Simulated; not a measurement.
**Run report: ZnH3ClO2, geometry relaxation**

The run: geometry relaxation of ZnH3ClO2. Method and program: RKS PBE0-D4/def2-SVP.

The input holds or restrains some coordinates. Forces given for the steps count only the free coordinates. Figures and captions count atoms from 1; the log counts them from 0 in places.

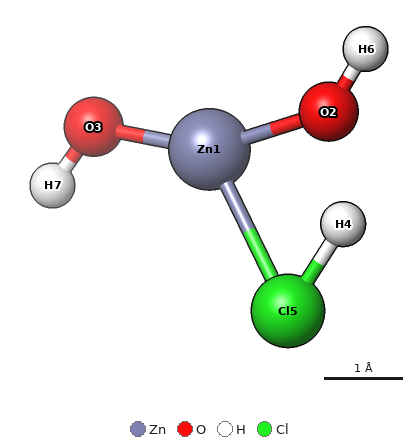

The input geometry (ball-and-stick view, seen at a tilt; atoms are numbered from 1 in the order of the input). Sticks mark near contacts.

The input
```yaml
crystal:
  periodic: [false, false, false]
  atoms:
    - {symbol: Zn, position_ang: [-0.056500, 0.049700, -0.496500]}
    - {symbol: O, position_ang: [1.179600, -0.472300, 0.694500]}
    - {symbol: O, position_ang: [-0.647400, 0.368000, -2.085200]}
    - {symbol: H, position_ang: [0.132700, -0.153900, 1.701900]}
    - {symbol: Cl, position_ang: [-1.146100, 0.313400, 1.661900]}
    - {symbol: H, position_ang: [2.079600, -0.800400, 0.685700]}
    - {symbol: H, position_ang: [-1.541900, 0.695500, -2.162200]}
basis:
  gaussian: {orbitals: def2-SVP}
hamiltonian: {xc: pbe0, dispersion: d4}
relax: {f_tol: 0.04, max_steps: 150, escape_saddle: false, constraints: [{distance: [0, 4]}, {distance: [1, 3]}, {distance: [0, 1]}, {distance: [3, 4]}]}
```

Machine: 4 threads of Arm Neoverse V1, 23 GiB of memory available, shared host.

Launch command:
```bash
dft run in.yaml --threads 4 --pin off --events-out ev --progress --plain --max-ram 9574MiB
```

Log
```
Functional definition: PBE0
  name "PBE0"
  cite "Adamo & Barone, J. Chem. Phys. 110, 6158 (1999) doi:10.1063/1.478522"
  cite "Perdew, Burke & Ernzerhof, Phys. Rev. Lett. 77, 3865 (1996) doi:10.1103/PhysRevLett.77.3865"
  parent pbe
  parameter a = 0.25
  parameter kappa = 0.804
  parameter beta = 0.06672455060314922
  exchange = (1 - a)*pbe_x(kappa = kappa, mu = beta*pi^2/3) + a*exact_x
  correlation = pbe_c(beta = beta)
942 factors; integrals over basis functions are off by at most 3.5e-4 eV
mean field evaluation 1: about -65047.3521 eV, gradient 7.6e1 eV
mean field evaluation 2: about -65022.4612 eV, gradient 1.4e2 eV
mean field evaluation 4: about -65056.8525 eV, gradient 8.3e0 eV
mean field evaluation 8: about -65057.0596 eV, gradient 4.3e-1 eV
mean field evaluation 16: about -65057.0600 eV, gradient 7.2e-5 eV
mean field -65057.06000715 eV, -2390.8028580037 hartree, gradient 7.2e-5 eV, S^2 0.000000; 0 other end points of the search recorded, 0 dependent functions left out
the calculation of the forces begins
reference -65057.06004021 eV, -2390.8028592187 hartree; 33, 33 occupied and 59, 59 virtual orbitals, 942 factors
relax step   1: F+E_penalty+E_count = -65057.16457265 eV  Δ(F+E_penalty+E_count) = +0.000e0 eV  max|allowed force component| = 1.322e0 eV/Å  Δτ_max = 0.0000 Å  (27 SCF iters, accepted)
  distance Zn 0 - Cl 4 held at 2.432171 Å   reaction = -2.7658e-1 eV/Å
  distance O 1 - H 3 held at 1.487358 Å   reaction = +4.1944e-1 eV/Å
  distance Zn 0 - O 1 held at 1.794132 Å   reaction = -4.1225e-1 eV/Å
  distance H 3 - Cl 4 held at 1.362094 Å   reaction = -9.9032e-1 eV/Å
these checks for a lower state are left out or cut short: starts, cluster_reference, orbital_swaps, neighbouring_geometries, increment
942 factors; integrals over basis functions are off by at most 3.8e-4 eV
mean field -65057.09286407 eV, -2390.8040654732 hartree, gradient 1.1e-5 eV, S^2 0.000000; 0 other end points of the search recorded, 0 dependent functions left out
the calculation of the forces begins
reference -65057.09289695 eV, -2390.8040666815 hartree; 33, 33 occupied and 59, 59 virtual orbitals, 942 factors
relax step   2: F+E_penalty+E_count = -65057.19705759 eV  Δ(F+E_penalty+E_count) = -3.248e-2 eV  max|allowed force component| = 7.138e-1 eV/Å  Δτ_max = 0.0162 Å  (32 SCF iters, accepted)
  distance Zn 0 - Cl 4 held at 2.432171 Å   reaction = -4.5670e-1 eV/Å
  distance O 1 - H 3 held at 1.487358 Å   reaction = +4.1312e-1 eV/Å
  distance Zn 0 - O 1 held at 1.794132 Å   reaction = -7.0873e-1 eV/Å
  distance H 3 - Cl 4 held at 1.362094 Å   reaction = -9.0925e-1 eV/Å
these checks for a lower state are left out or cut short: starts, cluster_reference, orbital_swaps, neighbouring_geometries, increment
942 factors; integrals over basis functions are off by at most 3.7e-4 eV
mean field -65057.10794215 eV, -2390.8046195825 hartree, gradient 1.0e-5 eV, S^2 0.000000; 0 other end points of the search recorded, 0 dependent functions left out
the calculation of the forces begins
reference -65057.10797478 eV, -2390.8046207817 hartree; 33, 33 occupied and 59, 59 virtual orbitals, 942 factors
relax step   3: F+E_penalty+E_count = -65057.21177356 eV  Δ(F+E_penalty+E_count) = -1.472e-2 eV  max|allowed force component| = 9.761e-2 eV/Å  Δτ_max = 0.0223 Å  (32 SCF iters, accepted)
  distance Zn 0 - Cl 4 held at 2.432171 Å   reaction = -6.2924e-1 eV/Å
  distance O 1 - H 3 held at 1.487358 Å   reaction = +3.7163e-1 eV/Å
  distance Zn 0 - O 1 held at 1.794132 Å   reaction = -1.0103e0 eV/Å
  distance H 3 - Cl 4 held at 1.362094 Å   reaction = -8.4610e-1 eV/Å
these checks for a lower state are left out or cut short: starts, cluster_reference, orbital_swaps, neighbouring_geometries, increment
942 factors; integrals over basis functions are off by at most 3.9e-4 eV
mean field evaluation 32: about -65056.8633 eV, gradient 7.5e0 eV
mean field -65057.11220812 eV, -2390.8047763541 hartree, gradient 1.1e-5 eV, S^2 0.000000; 0 other end points of the search recorded, 0 dependent functions left out
the calculation of the forces begins
reference -65057.11224076 eV, -2390.8047775533 hartree; 33, 33 occupied and 59, 59 virtual orbitals, 942 factors
relax step   4: F+E_penalty+E_count = -65057.21611476 eV  Δ(F+E_penalty+E_count) = -4.341e-3 eV  max|allowed force component| = 3.389e-1 eV/Å  Δτ_max = 0.0966 Å  (31 SCF iters, accepted)
  distance Zn 0 - Cl 4 held at 2.432171 Å   reaction = -6.7272e-1 eV/Å
  distance O 1 - H 3 held at 1.487358 Å   reaction = +4.3483e-1 eV/Å
  distance Zn 0 - O 1 held at 1.794132 Å   reaction = -8.8756e-1 eV/Å
  distance H 3 - Cl 4 held at 1.362094 Å   reaction = -7.7208e-1 eV/Å
these checks for a lower state are left out or cut short: starts, cluster_reference, orbital_swaps, neighbouring_geometries, increment
942 factors; integrals over basis functions are off by at most 4.0e-4 eV
mean field -65057.11533204 eV, -2390.8048911559 hartree, gradient 1.0e-5 eV, S^2 0.000000; 0 other end points of the search recorded, 0 dependent functions left out
the calculation of the forces begins
reference -65057.11536471 eV, -2390.8048923564 hartree; 33, 33 occupied and 59, 59 virtual orbitals, 942 factors
relax step   5: F+E_penalty+E_count = -65057.21940217 eV  Δ(F+E_penalty+E_count) = -3.287e-3 eV  max|allowed force component| = 3.133e-1 eV/Å  Δτ_max = 0.0353 Å  (32 SCF iters, accepted)
  distance Zn 0 - Cl 4 held at 2.432171 Å   reaction = -6.7654e-1 eV/Å
  distance O 1 - H 3 held at 1.487358 Å   reaction = +4.2877e-1 eV/Å
  distance Zn 0 - O 1 held at 1.794132 Å   reaction = -9.2729e-1 eV/Å
  distance H 3 - Cl 4 held at 1.362094 Å   reaction = -7.9904e-1 eV/Å
these checks for a lower state are left out or cut short: starts, cluster_reference, orbital_swaps, neighbouring_geometries, increment
942 factors; integrals over basis functions are off by at most 4.3e-4 eV
mean field -65057.12018002 eV, -2390.8050693158 hartree, gradient 1.1e-5 eV, S^2 0.000000; 0 other end points of the search recorded, 0 dependent functions left out
the calculation of the forces begins
reference -65057.12021279 eV, -2390.8050705200 hartree; 33, 33 occupied and 59, 59 virtual orbitals, 942 factors
relax step   6: F+E_penalty+E_count = -65057.22440087 eV  Δ(F+E_penalty+E_count) = -4.999e-3 eV  max|allowed force component| = 1.595e-2 eV/Å  Δτ_max = 0.0655 Å  (31 SCF iters, accepted)
  distance Zn 0 - Cl 4 held at 2.432171 Å   reaction = -6.6182e-1 eV/Å
  distance O 1 - H 3 held at 1.487358 Å   reaction = +2.8679e-1 eV/Å
  distance Zn 0 - O 1 held at 1.794132 Å   reaction = -1.1507e0 eV/Å
  distance H 3 - Cl 4 held at 1.362094 Å   reaction = -9.2676e-1 eV/Å
these checks for a lower state are left out or cut short: starts, cluster_reference, orbital_swaps, neighbouring_geometries, increment
942 factors; integrals over basis functions are off by at most 4.6e-4 eV
mean field -65057.11810736 eV, -2390.8049931469 hartree, gradient 1.1e-5 eV, S^2 0.000000; 0 other end points of the search recorded, 0 dependent functions left out
the calculation of the forces begins
reference -65057.11814024 eV, -2390.8049943552 hartree; 33, 33 occupied and 59, 59 virtual orbitals, 942 factors
relax step   7: F+E_penalty+E_count = -65057.22243298 eV  Δ(F+E_penalty+E_count) = +1.968e-3 eV  max|allowed force component| = 3.241e-1 eV/Å  Δτ_max = 0.0454 Å  (31 SCF iters, rejected (line search))
  distance Zn 0 - Cl 4 held at 2.432171 Å   reaction = -6.4431e-1 eV/Å
  distance O 1 - H 3 held at 1.487358 Å   reaction = +1.4498e-1 eV/Å
  distance Zn 0 - O 1 held at 1.794132 Å   reaction = -1.3564e0 eV/Å
  distance H 3 - Cl 4 held at 1.362094 Å   reaction = -1.0354e0 eV/Å
these checks for a lower state are left out or cut short: starts, cluster_reference, orbital_swaps, neighbouring_geometries, increment
942 factors; integrals over basis functions are off by at most 4.4e-4 eV
mean field evaluation 64: about -65057.1204 eV, gradient 1.0e-3 eV
mean field -65057.12035517 eV, -2390.8050757526 hartree, gradient 1.1e-5 eV, S^2 0.000000; 0 other end points of the search recorded, 0 dependent functions left out
the calculation of the forces begins
reference -65057.12038796 eV, -2390.8050769574 hartree; 33, 33 occupied and 59, 59 virtual orbitals, 942 factors
relax step   8: F+E_penalty+E_count = -65057.22460985 eV  Δ(F+E_penalty+E_count) = -2.090e-4 eV  max|allowed force component| = 2.675e-2 eV/Å  Δτ_max = 0.0121 Å  (34 SCF iters, accepted)
```

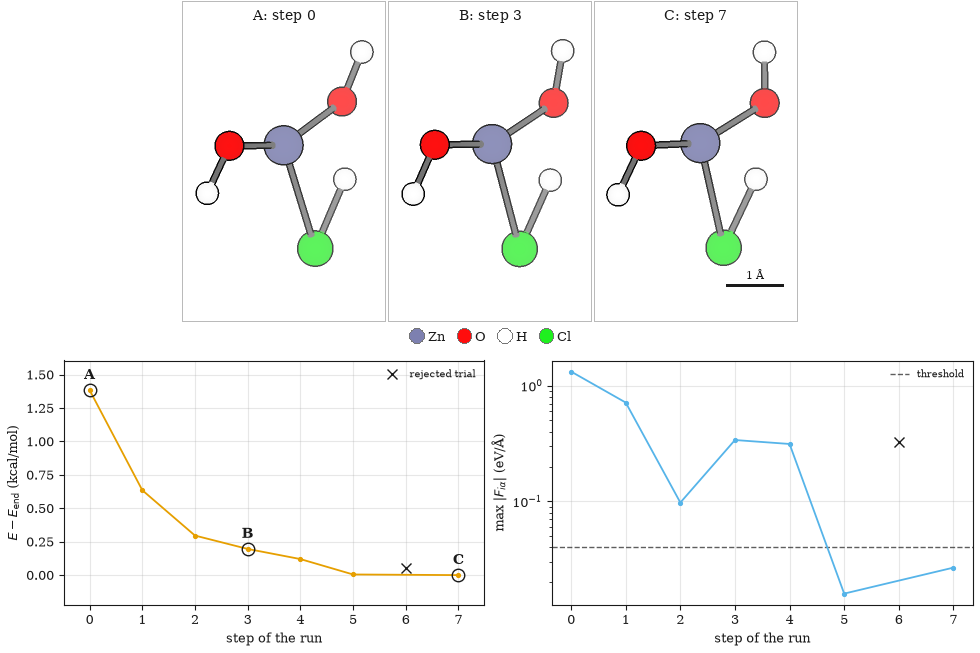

Frames of the restrained relaxation (ball-and-stick view, seen at a tilt) above the curves, on which the letters mark them (the first geometry is step 0 here and step 1 in the log).

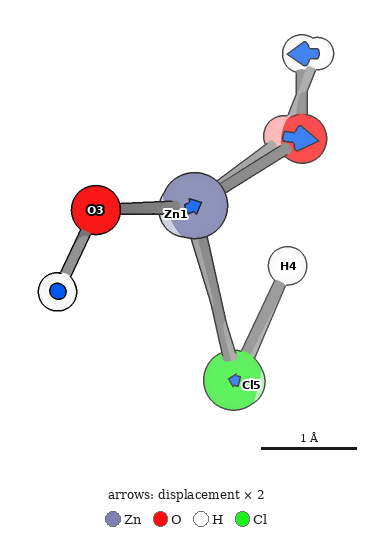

Start (faint) and end (solid) with the displacements as blue arrows, magnified 2 times (ball-and-stick view, seen at a tilt). The two geometries are laid on each other by the best rigid fit. The largest move after the best rigid fit is that of O2, 0.20 Å. By element the largest moves are O 0.20 Å, H 0.19 Å, Zn 0.09 Å, Cl 0.07 Å. Among the contacts that change: Zn1–O3 1.725 → 1.782 Å. Among the angles that change: Zn1–O2–H6 137.8° → 127.5°, Zn1–O3–H7 117.3° → 113.0°, O3–Zn1–Cl5 130.1° → 126.4°. Over 7 geometry steps the energy falls by 1.38 kcal/mol. Largest force component: 1.3 eV/Å at the start, 0.027 eV/Å at the end. The line search rejected the trial step at point 6 (counted from 0) and went back. (Atoms are counted from 1 in the order of the input.)

```
  distance Zn 0 - Cl 4 held at 2.432171 Å   reaction = -6.6196e-1 eV/Å
  distance O 1 - H 3 held at 1.487358 Å   reaction = +2.7193e-1 eV/Å
  distance Zn 0 - O 1 held at 1.794132 Å   reaction = -1.1806e0 eV/Å
  distance H 3 - Cl 4 held at 1.362094 Å   reaction = -9.4213e-1 eV/Å
942 factors; integrals over basis functions are off by at most 4.4e-4 eV
mean field -65057.12035517 eV, -2390.8050757526 hartree, gradient 1.1e-5 eV, S^2 0.000000; 1 other end points of the search recorded, 0 dependent functions left out
the calculation of the forces begins
reference -65057.12038796 eV, -2390.8050769574 hartree; 33, 33 occupied and 59, 59 virtual orbitals, 942 factors
Total energy: -65057.22464264 eV, -2390.8089082464 hartree
Atom 0 at     0.024810     0.096481    -0.488273 Å, force    -0.490692     0.207946    -1.379540 eV/Å
Atom 1 at     1.274272    -0.297727     0.737432 Å, force     0.620121    -0.238475     0.974160 eV/Å
Atom 2 at    -0.648608     0.387370    -2.112423 Å, force     0.001823     0.000769     0.004097 eV/Å
Atom 3 at     0.123862    -0.144602     1.667671 Å, force     1.112474    -0.317089    -0.145292 eV/Å
Atom 4 at    -1.173662     0.267188     1.621224 Å, force    -1.218043     0.330908     0.542978 eV/Å
Atom 5 at     1.975260    -0.952001     0.669617 Å, force    -0.026753     0.017057     0.002782 eV/Å
Atom 6 at    -1.575935     0.643291    -2.095148 Å, force     0.001070    -0.001115     0.000816 eV/Å
Dipole moment:     0.125754    -0.233387     0.246992 e Å
```

Trajectory as extended XYZ (Å, eV, eV/Å), 8 frames, from step=1 to step=8
```
7
Properties=species:S:1:pos:R:3:forces:R:3 step=1 energy=-65057.16457
Zn   -0.0565    0.0497   -0.4965    0.2233  -0.0875   0.1015
O     1.1796   -0.4723    0.6945    0.4036  -0.2179   1.1412
O    -0.6474    0.3680   -2.0852   -0.3024   0.1942  -1.3221
H     0.1327   -0.1539    1.7019    1.1019  -0.3817  -0.3049
Cl   -1.1461    0.3134    1.6619   -1.1950   0.4000   0.5466
H     2.0796   -0.8004    0.6857    0.0166   0.0026  -0.1499
H    -1.5419    0.6955   -2.1622   -0.2479   0.0903  -0.0124
7
Properties=species:S:1:pos:R:3:forces:R:3 step=2 energy=-65057.19706
Zn   -0.0431    0.0458   -0.4883   -0.0780   0.0651  -0.5945
O     1.1895   -0.4756    0.7066    0.3620  -0.1963   1.0630
O    -0.6560    0.3699   -2.0956   -0.1845   0.1115  -0.7138
H     0.1267   -0.1514    1.6953    1.0919  -0.3845  -0.2107
Cl   -1.1525    0.3152    1.6593   -1.1230   0.3765   0.5118
H     2.0893   -0.8049    0.6871    0.0000   0.0065  -0.1130
H    -1.5538    0.7009   -2.1643   -0.0685   0.0212   0.0572
7
Properties=species:S:1:pos:R:3:forces:R:3 step=3 energy=-65057.21177
Zn   -0.0249    0.0411   -0.4884   -0.3810   0.2115  -1.2129
O     1.1934   -0.4762    0.7228    0.4166  -0.2101   0.9687
O    -0.6656    0.3717   -2.1157    0.0067   0.0050  -0.0976
H     0.1242   -0.1525    1.7047    1.0345  -0.3624  -0.1982
Cl   -1.1535    0.3162    1.6485   -1.1115   0.3715   0.5170
H     2.0926   -0.8068    0.6867    0.0003   0.0032  -0.0722
H    -1.5663    0.7066   -2.1584    0.0344  -0.0188   0.0952
7
Properties=species:S:1:pos:R:3:forces:R:3 step=4 energy=-65057.21612
Zn   -0.0124    0.0651   -0.4812   -0.3750   0.1986  -1.2582
O     1.2210   -0.3909    0.7393    0.1795   0.0092   0.8898
O    -0.6393    0.3723   -2.1210   -0.0813   0.0231   0.0123
H     0.1142   -0.1533    1.7040    0.9938  -0.3323  -0.1452
Cl   -1.1680    0.3026    1.6457   -1.0903   0.3368   0.5140
H     2.0391   -0.8671    0.6335    0.3389  -0.2244   0.0082
H    -1.5546    0.6713   -2.1201    0.0344  -0.0110  -0.0209
7
Properties=species:S:1:pos:R:3:forces:R:3 step=5 energy=-65057.21940
Zn    0.0033    0.0736   -0.4863   -0.4008   0.1979  -1.2821
O     1.2389   -0.3612    0.7397    0.2175   0.0308   0.9139
O    -0.6451    0.3769   -2.1181   -0.0292   0.0077   0.0031
H     0.1146   -0.1522    1.6908    1.0225  -0.3300  -0.1403
Cl   -1.1710    0.2941    1.6322   -1.1235   0.3357   0.5236
H     2.0229   -0.8949    0.6481    0.3133  -0.2416  -0.0028
H    -1.5636    0.6636   -2.1063    0.0002  -0.0004  -0.0155
7
Properties=species:S:1:pos:R:3:forces:R:3 step=6 energy=-65057.22440
Zn    0.0210    0.0927   -0.4883   -0.4756   0.2070  -1.3609
O     1.2688   -0.3060    0.7376    0.5830  -0.2093   0.9673
O    -0.6486    0.3855   -2.1136   -0.0007   0.0005   0.0028
H     0.1220   -0.1480    1.6715    1.1013  -0.3150  -0.1494
Cl   -1.1726    0.2724    1.6231   -1.2080   0.3319   0.5406
H     1.9836   -0.9436    0.6673    0.0014  -0.0145   0.0006
H    -1.5743    0.6470   -2.0975   -0.0014  -0.0006  -0.0010
7
Properties=species:S:1:pos:R:3:forces:R:3 step=7 energy=-65057.22243 accepted=F
Zn    0.0334    0.1076   -0.4888   -0.5329   0.2117  -1.4263
O     1.2889   -0.2715    0.7355    0.9219  -0.5617   1.0060
O    -0.6503    0.3900   -2.1102   -0.0026   0.0050   0.0039
H     0.1287   -0.1420    1.6571    1.1593  -0.2978  -0.1491
Cl   -1.1736    0.2552    1.6176   -1.2670   0.3243   0.5530
H     1.9536   -0.9750    0.6802   -0.2960   0.3241   0.0054
H    -1.5806    0.6358   -2.0911    0.0174  -0.0057   0.0071
7
Properties=species:S:1:pos:R:3:forces:R:3 step=8 energy=-65057.22461
Zn    0.0248    0.0965   -0.4883   -0.4907   0.2079  -1.3795
O     1.2743   -0.2977    0.7374    0.6201  -0.2385   0.9742
O    -0.6486    0.3874   -2.1124    0.0018   0.0008   0.0041
H     0.1239   -0.1446    1.6677    1.1125  -0.3171  -0.1453
Cl   -1.1737    0.2672    1.6212   -1.2180   0.3309   0.5430
H     1.9753   -0.9520    0.6696   -0.0268   0.0171   0.0028
H    -1.5759    0.6433   -2.0951    0.0011  -0.0011   0.0008
```

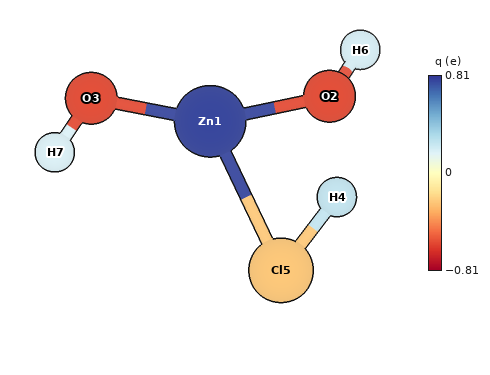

Mulliken charges, as the colour of each atom (ball-and-stick view, seen on its broad side; atoms are numbered from 1 in the order of the input). By element: Zn +0.77, O −0.58, H +0.18 to +0.25 and Cl −0.24 e.

Key numbers

| quantity | value |
| --- | --- |
| outcome | converged under the restraints of the input |
| total energy | −65057.2246 eV |
| mean-field energy | −65057.1204 eV |
| dispersion energy | −0.1043 eV |
| SCF solution under orbital rotations | stable |
| largest force (length of the vector) at the end, held atoms and coordinates included | 1.479 eV/Å |
| dipole moment | 1.74 D |
| wall time | 14 s (CPU time 47 s) |
| peak memory | 0.21 GiB |
